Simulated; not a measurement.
**Ti_i (4-fold void) in TiO2 (Pbcn): charge-transition levels and formation energies**

Aim: at which Fermi levels does Ti_i (4-fold void) in TiO2 (Pbcn) change its charge? The model is a cell of 96 host atoms with 1 Ti put in.

Program: an electronic-structure code. Level of theory: place-levels on r2SCAN runs: charge-transition levels and formation energies with image-charge correction and potential alignment at the atomic sites; PAW set soft_1. Results are calculated unless marked as measured.

**1. Set-up**

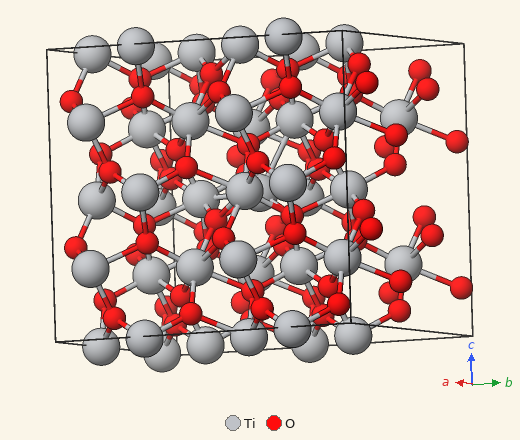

Start, viewed slightly off an axis; titanium light grey, oxygen red. Some periodic images of atoms are drawn too.

The cell holds 97 atoms: 33 Ti and 64 O. Its edges and angles: a = 9.092 Å, b = 11.028 Å, c = 9.789 Å, α = 90.0°, β = 90.0°, γ = 90.0°. It derives from TiO2 (space group Pbcn). Nearest the centre at fractional (0.312, 0.062, 0.378): Ti97 at 0.00 Å, O23 at 1.72 Å, O31 at 1.72 Å, O9 at 1.73 Å, Ti52 at 1.73 Å, O12 at 2.29 Å, O30 at 2.38 Å, O10 at 2.44 Å.

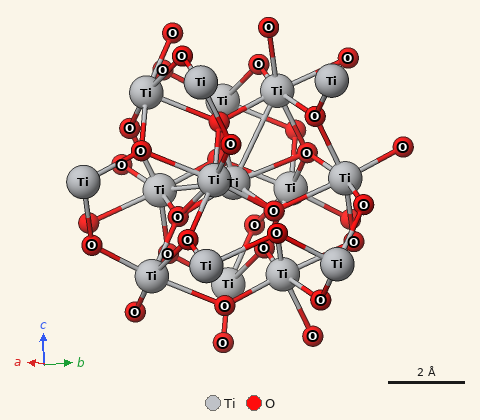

The atoms within 5 Å of the centre.

The host's dielectric constants go in as inputs: (8.12, 6.56, 7.66) for the electrons alone, (96.87, 32.60, 88.33) with the ions, computed on the host (DFPT, PBEsol, on the r2SCAN cell), and a cell off the functional's own equilibrium shifts the ionic part.

The cell's shortest repeat is 9.1 Å.

**2. Charge states**

Levels follow from differences of total energies between charge states, each relaxed by itself.

Each atom starts 0.05 Å or so off its site in a random direction. Forces are taken at one point at (¼, ¼, ¼). The cell holds 1 electron fewer than the neutral one, with a uniform background that keeps it neutral on the whole. The electron count is odd, so at least one spin is unpaired; this run locks the moment at 1 μB.

The sampling was tested on the host first: at the k-points planned (1x1x1 shifted 0.25 0.25 0.25) its energy lies 0.000 eV an atom from the dense-mesh value, under the bound of 0.02 eV set for this test; that bounds the host's error, not the defect's.

One state's input; the others differ in charge, spin, start and seed, and in occupations where the table says so.

qp1_M1.relax/input.yaml

```yaml
crystal:
  lattice:
    - [9.09219236, 0.0, 0.0]
    - [0.0, 11.02767219, 0.0]
    - [0.0, 0.0, 9.78926936]
  atoms:
    - { symbol: Ti, position: [0.25, 0.33790918, 0.375] }
    - { symbol: Ti, position: [0.0, 0.41209082, 0.125] }
    - { symbol: Ti, position: [0.25, 0.16209082, 0.125] }
    - { symbol: Ti, position: [0.0, 0.08790918, 0.375] }
[... 4 atom lines left out ...]
    - { symbol: O, position: [0.36443544, 0.19091944, 0.29041664] }
    - { symbol: O, position: [0.11443544, 0.05908056, 0.20958336] }
    - { symbol: O, position: [0.38556456, 0.05908056, 0.04041664] }
    - { symbol: O, position: [0.13556456, 0.19091944, 0.45958336] }
[... 2 atom lines left out ...]
    - { symbol: Ti, position: [0.25, 0.16209082, 0.625] }
[... 1 atom line left out ...]
    - { symbol: O, position: [0.36443544, 0.30908056, 0.54041664] }
[... 5 atom lines left out ...]
    - { symbol: O, position: [0.38556456, 0.05908056, 0.54041664] }
[... 1 atom line left out ...]
    - { symbol: Ti, position: [0.25, 0.83790918, 0.375] }
[... 4 atom lines left out ...]
    - { symbol: O, position: [0.11443544, 0.94091944, 0.45958336] }
    - { symbol: O, position: [0.38556456, 0.94091944, 0.29041664] }
[... 9 atom lines left out ...]
    - { symbol: O, position: [0.36443544, 0.80908056, 0.54041664] }
[... 10 atom lines left out ...]
    - { symbol: Ti, position: [0.5, 0.08790918, 0.375] }
[... 5 atom lines left out ...]
    - { symbol: O, position: [0.61443544, 0.05908056, 0.20958336] }
[... 1 atom line left out ...]
    - { symbol: O, position: [0.63556456, 0.19091944, 0.45958336] }
[... 17 atom lines left out ...]
    - { symbol: O, position: [0.61443544, 0.94091944, 0.45958336] }
[... 7 atom lines left out ...]
    - { symbol: Ti, position: [0.5, 0.91209082, 0.625] }
[... 10 atom lines left out ...]
    - { symbol: Ti, position: [0.312369, 0.062218, 0.378465] }
  host:
    repeats: [2, 2, 2]
    atoms:
      - { symbol: Ti, position: [0.5, 0.67581836, 0.75] }
      - { symbol: Ti, position: [0.0, 0.82418164, 0.25] }
      # ... 10 more atoms of the perfect host
total_charge: 1
basis:
  ecutwfc: 500
  xc_grid: 2
hamiltonian:
  xc: r2scan
  pseudopotentials: { kind: paw, paw: { folder: soft_1 } }
kpoints:
  mp_grid: { grid: [1, 1, 1], shift: [0.25, 0.25, 0.25] }
magnetization:
  spin_polarized: true
  initial_magnetization: 1
  spin_locking: { lock_magnetization: hard }
scf:
  occupations: { method: fixed }
  max_iter: 60
output:
  forces: true
  charged_corrections:
    epsilon: [8.12, 6.56, 7.66]
    static_epsilon: [96.87, 32.6, 88.33]
    defect_position: [0.312369, 0.062218, 0.378465]
relax:
  f_tol: 0.02
  max_steps: 80
  random_displacement: { amplitude: 0.05, seed: 9600 }
checkpoint:
  write: "../qp1_M1.relax.run"
  compress: false
  write_wavefunctions: true
  write_every: 100000
```

On the command line:

```sh
$ dft run input.yaml --threads 5 --pin off --max-ram 37683MiB --backend cuda --events-out ev --progress --plain --runs-dir out
```

The relaxed structure is kept and the sampling changed to a 2×2×2 shifted mesh.

The run of this state that the levels use, under r2SCAN:

qp1_M1.point/input.yaml

```yaml
crystal:
  checkpoint: "../qp1_M1.relax.run"
  host: checkpoint
total_charge: 1
basis:
  ecutwfc: 500
  xc_grid: 2
hamiltonian:
  xc: r2scan
  pseudopotentials: { kind: paw, paw: { folder: soft_1 } }
kpoints:
  mp_grid: { grid: [2, 2, 2], shift: [0.5, 0.5, 0.5] }
magnetization:
  spin_polarized: true
  initial_magnetization: 1
  spin_locking: { lock_magnetization: hard }
scf:
  occupations: { method: fermi_dirac, width: 0.01 }
  max_iter: 60
output:
  forces: true
  eigenvalues: true
  charged_corrections:
    epsilon: [8.12, 6.56, 7.66]
    static_epsilon: [96.87, 32.6, 88.33]
    defect_position: [0.312369, 0.062218, 0.378465]
  eigenstates: { localisation: true }
  populations: true
  efg: {}
  band_densities: [{ bands: [v1, v1] }, { bands: [c1, c1] }]
  write_density: true
  write_potential: true
  volumetric_format: npy
  elf: true
checkpoint:
  read: "../qp1_M1.relax.run"
  write: "../qp1_M1.point.run"
  compress: false
  write_wavefunctions: false
  write_every: 100000
```

Relaxations under r2SCAN at one point at (¼, ¼, ¼); times on 1 × NVIDIA H100 80GB HBM3 with 5 threads of AMD EPYC 7R13 (Zen 3), shared host:

```
charge  moment (μB)  occupations    outcome  steps  largest displacement against the far atoms (Å)  time
     0            0        fixed  converged      8                                            0.58  16 s
    +1            1        fixed  converged     11                                            0.58  33 s
    +2            0        fixed  converged      8                                            0.57  15 s
    +3            1        fixed  converged      8                                            0.58  22 s
    +4            0        fixed  converged      7                                            0.59  14 s
     0            2        fixed  converged     13                                            0.57  35 s
    +2            2        fixed  converged      8                                            0.58  22 s
```

Single points under r2SCAN at a 2×2×2 shifted mesh; times on 1 × NVIDIA H100 80GB HBM3 with 5 threads of AMD EPYC 7R13 (Zen 3), shared host:

```csv
charge,moment (μB),occupations,outcome,time
0,0,fermi-dirac,converged,10 s
+1,1,fermi-dirac,converged,34 s
+2,0,fermi-dirac,converged,9.9 s
+3,1,fermi-dirac,converged,30 s
+4,0,fermi-dirac,converged,10 s
0,2,fermi-dirac,converged,33 s
+2,2,fermi-dirac,converged,31 s
```

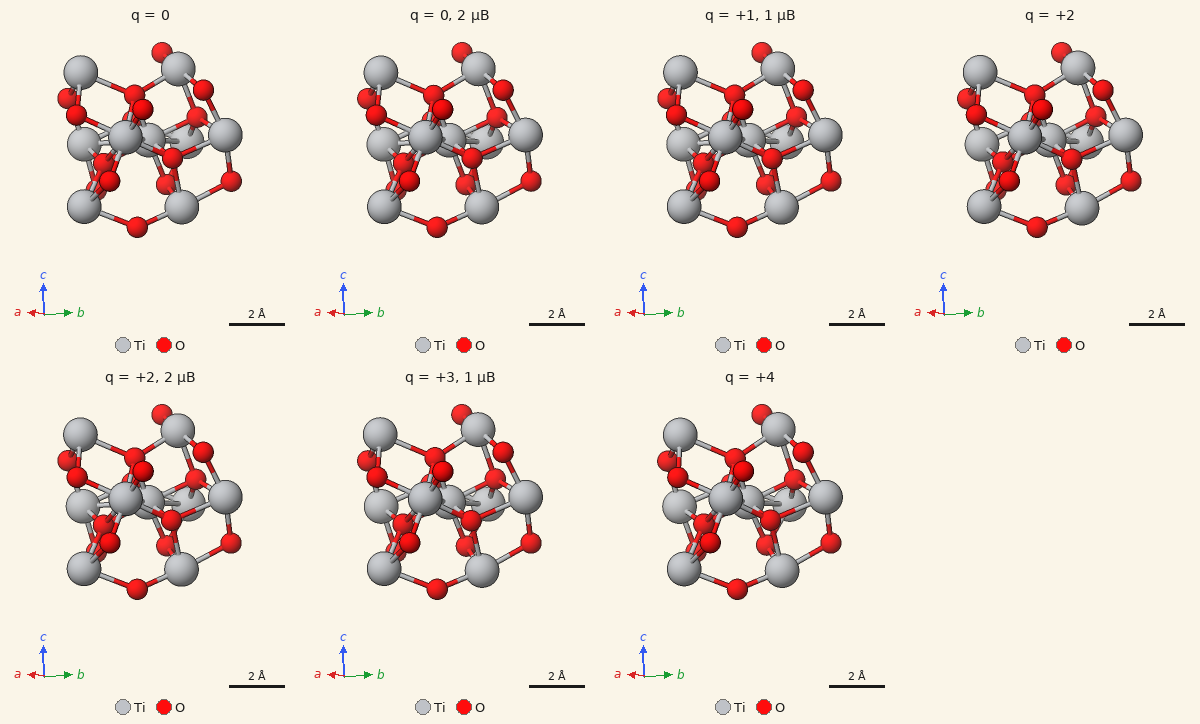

The structures near the centre after relaxation with r2SCAN, by charge.

Distances (Å) from Ti97 to the nearest atoms after relaxation with r2SCAN:

```csv
charge,moment (μB),1.,2.,3.,4.,5.,6.
0,0,O 1.96,O 1.96,O 1.99,O 1.99,O 1.99,O 2.00
0,2,O 1.97,O 1.97,O 1.97,O 1.98,O 2.00,O 2.00
+1,1,O 1.96,O 1.96,O 1.98,O 1.98,O 1.99,O 2.00
+2,0,O 1.95,O 1.95,O 1.96,O 1.96,O 1.98,O 1.99
+2,2,O 1.93,O 1.93,O 1.97,O 1.98,O 1.98,O 1.98
+3,1,O 1.93,O 1.94,O 1.95,O 1.95,O 1.96,O 1.96
+4,0,O 1.88,O 1.88,O 1.94,O 1.94,O 1.95,O 1.95
```

(Continued in part 2 of 2.)

[Logs are printed without paths, hosts, clocks, repeated set-up lines and the standing remarks that a program may print on its own settings, such as how far it seeks lower states.]

[Hosts, paths, dates, database ids (printed as entryN), source tags and the programs' standing remarks are cut or masked in the printed files.]

[Where a table of states has a column of steps, it counts the stored structures, which are thinned; the runs took as many ionic steps or more.]

[A defect's name tells the site on which it was built; relaxed atoms can leave that site.]

[For some hosts the program warned that the k-mesh of the response run may be too coarse for force constants and the static dielectric constant; such warnings are not shown here.]
